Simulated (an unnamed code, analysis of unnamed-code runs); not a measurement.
## P_B (0) in a 64-atom cell of BP (F-43m)

How does the lattice of BP (F-43m) respond to P_B at charge 0, and which states lie at the filling edge? The model is a cell of 64 host atoms with 1 B taken out and 1 P put in.

Method: plane-wave PAW DFT, LDA; relaxation and single points of a defect supercell, in the unnamed code.

## 1. The starting structure

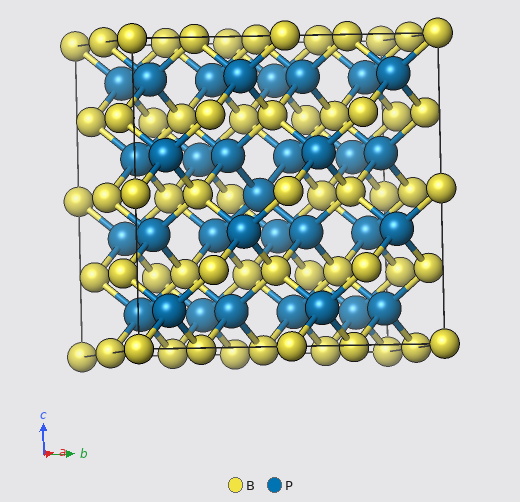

The starting structure, seen slightly off an axis (boron yellow, phosphorus blue). Bonds to atoms that aren't drawn are left out. Some periodic images of atoms are drawn too.

The cell holds 64 atoms: 31 B and 33 P. Cell: a = 8.981 Å, b = 8.981 Å, c = 8.981 Å, α = 90.0°, β = 90.0°, γ = 90.0°. It derives from BP (space group F-43m). Nearest the centre at fractional (0.500, 0.500, 0.500): P57 at 0.00 Å, P8 at 1.94 Å, P53 at 1.94 Å, P31 at 1.94 Å, P46 at 1.94 Å, B27 at 3.18 Å, B19 at 3.18 Å, B12 at 3.18 Å.

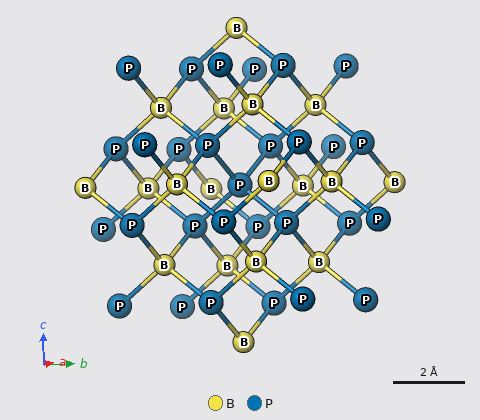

The atoms within 5 Å of the centre.

Known beforehand: the electronic dielectric constant, 9.30, and the static one, 9.45, computed on the host (DFPT, PBEsol, on the LDA cell), and a cell off the functional's own equilibrium shifts the ionic part.

The cell's shortest repeat is 9.0 Å.

## 2. Geometry, LDA

Each atom starts 0.05 Å or so off its site in a random direction: a symmetric start keeps its symmetry, and would miss off-centre moves and Jahn–Teller distortions. Forces are taken at the zone centre alone.

q0.relax_smeared/input.yaml reads:

```yaml
crystal:
  lattice:
    - [8.98063008, 0.0, 0.0]
    - [0.0, 0.0, -8.98063008]
    - [0.0, 8.98063008, 0.0]
  atoms:
    - { symbol: B, position: [0.0, 0.0, 0.0] }
    - { symbol: B, position: [0.0, 0.25, 0.25] }
    - { symbol: B, position: [0.25, 0.0, 0.25] }
    - { symbol: B, position: [0.25, 0.25, 0.0] }
    - { symbol: P, position: [0.125, 0.125, 0.375] }
    - { symbol: P, position: [0.125, 0.375, 0.125] }
    - { symbol: P, position: [0.375, 0.125, 0.125] }
    - { symbol: P, position: [0.375, 0.375, 0.375] }
    - { symbol: B, position: [0.0, 0.0, 0.5] }
    - { symbol: B, position: [0.0, 0.25, 0.75] }
    - { symbol: B, position: [0.25, 0.0, 0.75] }
    - { symbol: B, position: [0.25, 0.25, 0.5] }
    - { symbol: P, position: [0.125, 0.125, 0.875] }
    - { symbol: P, position: [0.125, 0.375, 0.625] }
    - { symbol: P, position: [0.375, 0.125, 0.625] }
    - { symbol: P, position: [0.375, 0.375, 0.875] }
    - { symbol: B, position: [0.0, 0.5, 0.0] }
    - { symbol: B, position: [0.0, 0.75, 0.25] }
    - { symbol: B, position: [0.25, 0.5, 0.25] }
    - { symbol: B, position: [0.25, 0.75, 0.0] }
    - { symbol: P, position: [0.125, 0.625, 0.375] }
    - { symbol: P, position: [0.125, 0.875, 0.125] }
    - { symbol: P, position: [0.375, 0.625, 0.125] }
    - { symbol: P, position: [0.375, 0.875, 0.375] }
    - { symbol: B, position: [0.0, 0.5, 0.5] }
    - { symbol: B, position: [0.0, 0.75, 0.75] }
    - { symbol: B, position: [0.25, 0.5, 0.75] }
    - { symbol: B, position: [0.25, 0.75, 0.5] }
    - { symbol: P, position: [0.125, 0.625, 0.875] }
    - { symbol: P, position: [0.125, 0.875, 0.625] }
    - { symbol: P, position: [0.375, 0.625, 0.625] }
    - { symbol: P, position: [0.375, 0.875, 0.875] }
    - { symbol: B, position: [0.5, 0.0, 0.0] }
    - { symbol: B, position: [0.5, 0.25, 0.25] }
    - { symbol: B, position: [0.75, 0.0, 0.25] }
    - { symbol: B, position: [0.75, 0.25, 0.0] }
    - { symbol: P, position: [0.625, 0.125, 0.375] }
    - { symbol: P, position: [0.625, 0.375, 0.125] }
    - { symbol: P, position: [0.875, 0.125, 0.125] }
    - { symbol: P, position: [0.875, 0.375, 0.375] }
    - { symbol: B, position: [0.5, 0.0, 0.5] }
    - { symbol: B, position: [0.5, 0.25, 0.75] }
    - { symbol: B, position: [0.75, 0.0, 0.75] }
    - { symbol: B, position: [0.75, 0.25, 0.5] }
    - { symbol: P, position: [0.625, 0.125, 0.875] }
    - { symbol: P, position: [0.625, 0.375, 0.625] }
    - { symbol: P, position: [0.875, 0.125, 0.625] }
    - { symbol: P, position: [0.875, 0.375, 0.875] }
    - { symbol: B, position: [0.5, 0.5, 0.0] }
    - { symbol: B, position: [0.5, 0.75, 0.25] }
    - { symbol: B, position: [0.75, 0.5, 0.25] }
    - { symbol: B, position: [0.75, 0.75, 0.0] }
    - { symbol: P, position: [0.625, 0.625, 0.375] }
    - { symbol: P, position: [0.625, 0.875, 0.125] }
    - { symbol: P, position: [0.875, 0.625, 0.125] }
    - { symbol: P, position: [0.875, 0.875, 0.375] }
    - { symbol: P, position: [0.5, 0.5, 0.5] }
    - { symbol: B, position: [0.5, 0.75, 0.75] }
    - { symbol: B, position: [0.75, 0.5, 0.75] }
    - { symbol: B, position: [0.75, 0.75, 0.5] }
    - { symbol: P, position: [0.625, 0.625, 0.875] }
    - { symbol: P, position: [0.625, 0.875, 0.625] }
    - { symbol: P, position: [0.875, 0.625, 0.625] }
    - { symbol: P, position: [0.875, 0.875, 0.875] }
  host:
    repeats: [2, 2, 2]
    atoms:
      - { symbol: B, position: [0.0, 0.0, 0.0] }
      - { symbol: B, position: [0.0, 0.5, 0.5] }
      # ... 6 more atoms of the perfect host
basis:
  ecutwfc: 420
  xc_grid: 2
hamiltonian:
  xc: lda
kpoints:
  mp_grid: { grid: [1, 1, 1] }
scf:
  occupations: { method: fermi_dirac, width: 0.01 }
  max_iter: 80
output:
  forces: true
  charged_corrections:
    epsilon: 9.3
    static_epsilon: 9.45
    defect_position: [0.5, 0.5, 0.5]
relax:
  f_tol: 0.01
  max_steps: 80
  random_displacement: { amplitude: 0.05, seed: 1360 }
checkpoint:
  write: "../q0.relax_smeared.run"
  compress: false
  write_wavefunctions: true
  write_every: 100000
```

Command:

```
$ dft run input.yaml --threads 4 --pin off --max-ram 7536MiB --backend cpu --events-out ev --progress --plain --runs-dir out
```

Numbers of over 12 decimals in the logs are rounded to 6 here.

What it wrote:

```text
[... repeated set-up lines and file paths are left out, and long positions are rounded to six places ...]
Engine: dft, aarch64-unknown-linux-gnu
Pseudopotentials: kind: paw
Pseudopotential: B, paw, valence charge 3, recommended cutoff 420 eV (normal), B.paw
Pseudopotential: P, paw, valence charge 5, recommended cutoff 420 eV (normal), P.paw
Functional definition: SPW92
  exchange = slater_x
  correlation = pw_c
Crystal: 64 atoms, lattice volume = 724.303 Å³
Basis set: ecut = 420 eV, 14147 PW (Γ), exchange–correlation on 128×128×128 points (8 copies of the dense FFT grid, shifted against one another)
Bands: 193, of which v1, the nominal top of the filled ones, is band 129 counted from 1 (128 counted from 0)
Symmetry: 1 space group operations
k-points: 1
Non-local potential: B, projectors of the file, l = 0: 2, l = 1: 2, l = 2: 1
Non-local potential: P, projectors of the file, l = 0: 2, l = 1: 2, l = 2: 2
PAW form: soft (Blöchl's): semilocal exchange-correlation on the pseudo side does not see the compensation charge
PAW frozen core: B, regenerated for the run's functional, and the local potential with it (the file was generated under x = pbe(κ = 0.804, μ = 0.219515), c = pbe(β = 0.066725))
PAW frozen core: P, regenerated for the run's functional, and the local potential with it (the file was generated under x = pbe(κ = 0.804, μ = 0.219515), c = pbe(β = 0.066725))
PAW one-centre angular grid: B, 110 points (default); XC on 64 Gauss nodes
PAW one-centre angular grid: P, 110 points (default); XC on 64 Gauss nodes
Initial density: superposition of atomic densities (neutral atoms: chi_scale 0, normalization atom), corrected by the library's trained network
Initial wavefunctions: pseudopotential atomic-orbital guess
Functional: x = slater, c = lda
SCF iter   1: F=—  HF=-28614.784685 eV  |F-HF|=—  |Δ(HF+E_count)|=         —  Δρ=5.81e-3  dr2=3.88e-1  ethr=1.77e-3  ⟨swp⟩=8.0  Hψ=1028  notcnv=0  defer=44
preconditioner: auto → Kerker (q_TF=auto, 2.297 Å⁻¹)  [metal: Δε(μ)=0.015 eV  Ē_g=10.795 eV  σ=0.010 eV  W_gap=0.35  n_scr=146 (ndim 8)  ℏωp=22.2 eV  f_vac=0.000  D(μ)=89.47/eV (n_scr^D=1308)]
SCF iter   2: F=—  HF=-28614.734811 eV  |F-HF|=—  |Δ(HF+E_count)|=   4.99e-2  Δρ=3.89e-3  dr2=1.69e-1  ethr=1.50e-4  ⟨swp⟩=2.0  Hψ=281  notcnv=0  defer=53
SCF iter   3: F=—  HF=-28614.718605 eV  |F-HF|=—  |Δ(HF+E_count)|=   1.62e-2  Δρ=3.54e-3  dr2=1.62e-1  ethr=6.54e-5  ⟨swp⟩=3.0  Hψ=281  notcnv=0  defer=53
SCF iter   4: F=—  HF=-28614.701215 eV  |F-HF|=—  |Δ(HF+E_count)|=   1.74e-2  Δρ=1.06e-3  dr2=2.28e-2  ethr=6.28e-5  ⟨swp⟩=3.0  Hψ=153  notcnv=0  defer=53
SCF iter   5: F=—  HF=-28614.700162 eV  |F-HF|=—  |Δ(HF+E_count)|=   1.05e-3  Δρ=9.24e-4  dr2=1.31e-2  ethr=8.84e-6  ⟨swp⟩=3.0  Hψ=205  notcnv=0  defer=53
SCF iter   6: F=—  HF=-28614.699212 eV  |F-HF|=—  |Δ(HF+E_count)|=   9.50e-4  Δρ=3.20e-4  dr2=1.56e-3  ethr=5.08e-6  ⟨swp⟩=2.0  Hψ=189  notcnv=0  defer=53
SCF iter   7: F=—  HF=-28614.699791 eV  |F-HF|=—  |Δ(HF+E_count)|=   5.79e-4  Δρ=1.27e-4  dr2=2.17e-4  ethr=6.03e-7  ⟨swp⟩=2.0  Hψ=198  notcnv=0  defer=53
SCF iter   8: F=—  HF=-28614.699765 eV  |F-HF|=—  |Δ(HF+E_count)|=   2.59e-5  Δρ=7.15e-5  dr2=7.67e-5  ethr=8.41e-8  ⟨swp⟩=2.0  Hψ=224  notcnv=0  defer=53
SCF iter   9: F=—  HF=-28614.699758 eV  |F-HF|=—  |Δ(HF+E_count)|=   6.74e-6  Δρ=2.70e-5  dr2=1.14e-5  ethr=2.97e-8  ⟨swp⟩=2.0  Hψ=141  notcnv=0  defer=53
SCF iter  10: F=-28614.699758 eV  HF=-28614.699758 eV  |F-HF|=3.87e-7  |Δ(HF+E_count)|=   1.89e-7  Δρ=6.88e-6  dr2=5.62e-7  ethr=9.69e-10  ⟨swp⟩=3.0  Hψ=679  notcnv=0
SCF 1 converged in 10 iterations: F = -28614.699758 eV  dr2 = 5.62e-7
  greatest PAW one-centre occupation: 0.791 electrons in one spin orbital (limit 2), on the P atom at site 56 (counted from 0), in its partial waves of l = 0
relax step   1: F+E_penalty+E_count = -28614.69975781 eV  Δ(F+E_penalty+E_count) = +0.000e0 eV  max|allowed force component| = 3.555e0 eV/Å  Δτ_max = 0.0000 Å  (10 SCF iters, dr2 threshold 2.50e-6 eV, accepted)
[... the SCF cycles and remarks between the steps are left out from here to the last step ...]
relax step   2: F+E_penalty+E_count = -28618.00372565 eV  Δ(F+E_penalty+E_count) = -3.304e0 eV  max|allowed force component| = 1.469e0 eV/Å  Δτ_max = 0.1843 Å  (5 SCF iters, dr2 threshold 1.00e-4 eV, accepted)
relax step   3: F+E_penalty+E_count = -28618.24981272 eV  Δ(F+E_penalty+E_count) = -2.461e-1 eV  max|allowed force component| = 1.165e0 eV/Å  Δτ_max = 0.1945 Å  (5 SCF iters, dr2 threshold 1.00e-4 eV, accepted)
relax step   4: F+E_penalty+E_count = -28618.81076073 eV  Δ(F+E_penalty+E_count) = -5.609e-1 eV  max|allowed force component| = 1.459e-1 eV/Å  Δτ_max = 0.1033 Å  (5 SCF iters, dr2 threshold 1.00e-4 eV, accepted)
relax step   5: F+E_penalty+E_count = -28618.81659486 eV  Δ(F+E_penalty+E_count) = -5.834e-3 eV  max|allowed force component| = 1.685e-2 eV/Å  Δτ_max = 0.0200 Å  (5 SCF iters, dr2 threshold 1.33e-6 eV, accepted)
SCF iter   1: F=—  HF=-28618.816069 eV  |F-HF|=—  |Δ(HF+E_count)|=         —  Δρ=1.00e-4  dr2=8.37e-5  ethr=3.56e-7  ⟨swp⟩=5.0  Hψ=449  notcnv=0  defer=59
SCF iter   2: F=—  HF=-28618.816692 eV  |F-HF|=—  |Δ(HF+E_count)|=   6.23e-4  Δρ=4.91e-5  dr2=1.28e-5  ethr=3.25e-8  ⟨swp⟩=2.0  Hψ=225  notcnv=0  defer=59
SCF iter   3: F=—  HF=-28618.816689 eV  |F-HF|=—  |Δ(HF+E_count)|=   3.67e-6  Δρ=1.06e-5  dr2=5.99e-7  ethr=4.95e-9  ⟨swp⟩=2.0  Hψ=209  notcnv=0  defer=59
SCF iter   4: F=-28618.816689 eV  HF=-28618.816689 eV  |F-HF|=4.15e-9  |Δ(HF+E_count)|=   1.16e-7  Δρ=1.77e-6  dr2=1.90e-8  ethr=3.88e-11  ⟨swp⟩=5.0  Hψ=580  notcnv=0
SCF 6 converged in 4 iterations: F = -28618.816689 eV  dr2 = 1.90e-8
relax step   6: F+E_penalty+E_count = -28618.81668852 eV  Δ(F+E_penalty+E_count) = -9.366e-5 eV  max|allowed force component| = 2.158e-3 eV/Å  Δτ_max = 0.0019 Å  (4 SCF iters, accepted)
NSCF: frozen V_eff on 1 k-points
the band table was solved once a step of the walk had ended and its energy, with any forces and stress, was formed, with the checks that follow a solve (1045 applications of the Hamiltonian). They found nothing against the state; [...]
SCF converged after 4 iterations
Free energy (F): -28618.816689 eV
Harris-Foulkes:  -28618.816689 eV  (|F-HF|=4.15e-9)
Internal energy: -28618.816689 eV  (E = F + TS)
E sigma→0 (E₀):  -28618.816689 eV
Fermi energy:    10.545372 eV
--- Per-component energies (eV) ---
  E_band       = 795.262109
  E_kinetic    = 4022.360133
  E_local      = -2191.952870  (includes V_loc(G=0)·N_el)
  E_nonlocal   = 1529.802158
  E_hartree    = 543.008602
  E_xc         = -3077.760096
  E_vxc        = -3275.741229  (∫ρ·V_xc dr)
  E_paw        = -20077.499181  (= ΣΔE_a)
  E_vpaw       = -375.223272  (= ΣTr[D̂ρ^β])
  E_aug_tail   = -0.000010  (compensation charges beyond the density's cutoff)
  E_ewald      = -9372.068888
  E_core_change = 5.293462  (= ΣΔE_core)
  E_smearing   = -0.000000  (= −TS)
  E_closure    = 0.000000  (closes the sum)
  Σ components = -28618.816689   (vs F -28618.816689, Δ=0.00e0)
--- Forces (eV/Å), atoms counted from 1 ---
  atom   1  B      0.00014183    -0.00031605    -0.00020744
  atom   2  B      0.00001808    -0.00033316    -0.00027255
  [... 5 atoms left out ...]
  atom   8  P     -0.00130324     0.00048948    -0.00057016
  [... 3 atoms left out ...]
  atom  12  B      0.00017385     0.00058305    -0.00034096
  [... 6 atoms left out ...]
  atom  19  B      0.00023775    -0.00033605     0.00070264
  [... 7 atoms left out ...]
  atom  27  B      0.00014686    -0.00001889     0.00004396
  [... 3 atoms left out ...]
  atom  31  P     -0.00169386    -0.00119536    -0.00209221
  [... 10 atoms left out ...]
  atom  42  B     -0.00153559    -0.00085263    -0.00095496
  [... 1 atom left out ...]
  atom  44  B     -0.00064220    -0.00032395    -0.00043885
  [... 1 atom left out ...]
  atom  46  P      0.00055869    -0.00007760    -0.00076686
  [... 6 atoms left out ...]
  atom  53  P     -0.00164003     0.00141018     0.00010323
  [... 3 atoms left out ...]
  atom  57  P      0.00113316     0.00007766     0.00068325
  [... 7 atoms left out ...]
  max |Σ_I F_I| component: 3.04e-5 eV/Å
--- Band table (eV) ---
  k-point 0: bands = ["-6.2248", "-4.9924", "-4.6679", "-4.6678", [... 185 left out ...] "16.1380", "16.1380", "16.2033", "16.2033"]
--- Relaxed structure (6 steps of the walk, 6 accepted, 0 SCFs on fresh bases) ---
  F+E_penalty+E_count = -28618.81668852 eV   max|allowed force component| = 2.158e-3 eV/Å
  atoms:
    - { symbol: B, position: [-0.000106, 3.194890352939778e-5, -0.000314] }
    - { symbol: B, position: [-0.000185, 0.250123, 0.249781] }
    [... 5 atoms left out ...]
    - { symbol: P, position: [0.358186, 0.358311, 0.357959] }
    [... 3 atoms left out ...]
    - { symbol: B, position: [0.247131, 0.247264, 0.500738] }
    [... 6 atoms left out ...]
    - { symbol: B, position: [0.247131, 0.501096, 0.246915] }
    [... 7 atoms left out ...]
    - { symbol: B, position: [0.247124, 0.498966, 0.752452] }
    [... 3 atoms left out ...]
    - { symbol: P, position: [0.358190, 0.641729, 0.641400] }
    [... 10 atoms left out ...]
    - { symbol: B, position: [0.498835, 0.247254, 0.752454] }
    [... 1 atom left out ...]
    - { symbol: B, position: [0.752664, 0.247266, 0.498621] }
    [... 1 atom left out ...]
    - { symbol: P, position: [0.641602, 0.358310, 0.641400] }
    [... 6 atoms left out ...]
    - { symbol: P, position: [0.641636, 0.641770, 0.357951] }
    [... 3 atoms left out ...]
    - { symbol: P, position: [0.499902, 0.500037, 0.499670] }
    [... 7 atoms left out ...]
```

It took 18 s on 4 threads of Arm Neoverse V1, shared host; peak memory 0.71 GiB; 68 s of CPU time.

The steps of the relaxation:

```csv
step,energy less that of the first step (eV),largest force component (eV/Å)
1,0.0000,3.5545
2,-3.3040,1.4688
3,-3.5501,1.1649
4,-4.1110,0.1459
5,-4.1168,0.0168
6,-4.1169,0.0022
```

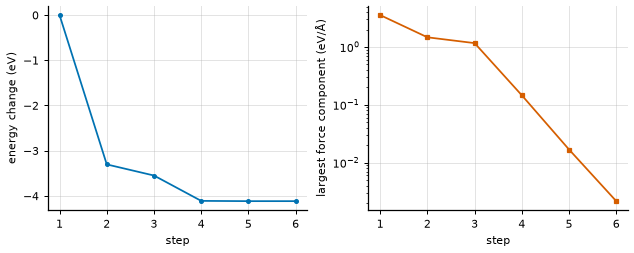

Energy and largest force along the relaxation.

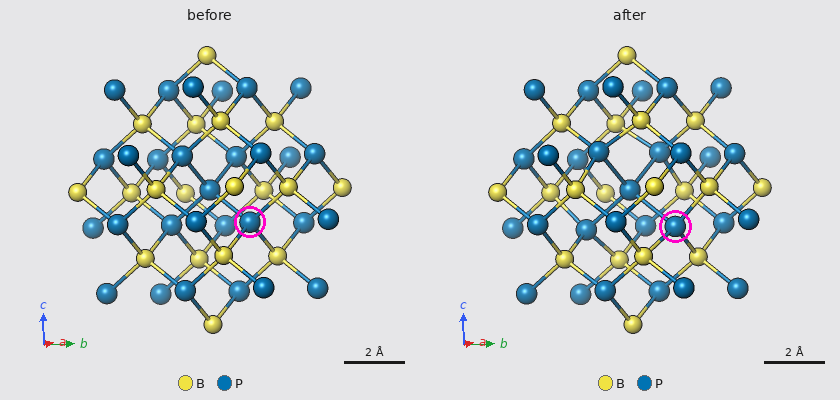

Before and after: the atoms that start within 5 Å of the centre. P53, which moves most, is ringed if it is among them.

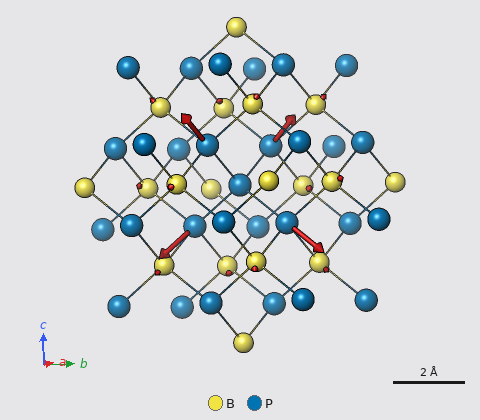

Displacements in the relaxation from the typed sites near the centre, exaggerated, the mean shift taken out; the longest in the cell stands for 0.26 Å.

The atoms that moved most (Å, from the sites as typed, ahead of the random displacement, the mean shift of all atoms taken out):

```csv
atom,dx,dy,dz,length
P53,0.150,-0.150,-0.150,0.260
P8,-0.150,-0.150,0.150,0.260
P46,0.150,0.150,0.150,0.260
P31,-0.150,0.150,-0.150,0.260
B60,0.025,0.010,-0.025,0.037
B42,-0.010,0.025,0.025,0.037
B27,-0.025,0.025,0.010,0.036
B34,0.010,-0.025,0.025,0.036
```

The largest force component ends at 0.0022 eV/Å, within the tolerance of 0.01 eV/Å. The energy fell by 4.12 eV, counted from the randomly displaced start.

Neighbours of P57 at the end:

```csv
atom,distance (Å)
P31,2.204
P8,2.204
P46,2.204
P53,2.205
B51,3.210
B50,3.210
B28,3.210
B19,3.210
B58,3.210
B44,3.210
B59,3.210
B34,3.210
B12,3.210
B60,3.210
B27,3.210
B42,3.210
```

[end of part 1 of 2]

[Logs are printed without paths, hosts, clocks, repeated set-up lines and the standing remarks that a program may print on its own settings, such as how far it seeks lower states.]

[Hosts, paths, dates, database ids (printed as entryN), source tags and the programs' standing remarks are cut or masked in the printed files.]

[A defect's name tells the site on which it was built; relaxed atoms can leave that site.]

[For some hosts the program warned that the k-mesh of the response run may be too coarse for force constants and the static dielectric constant; such warnings are not shown here.]
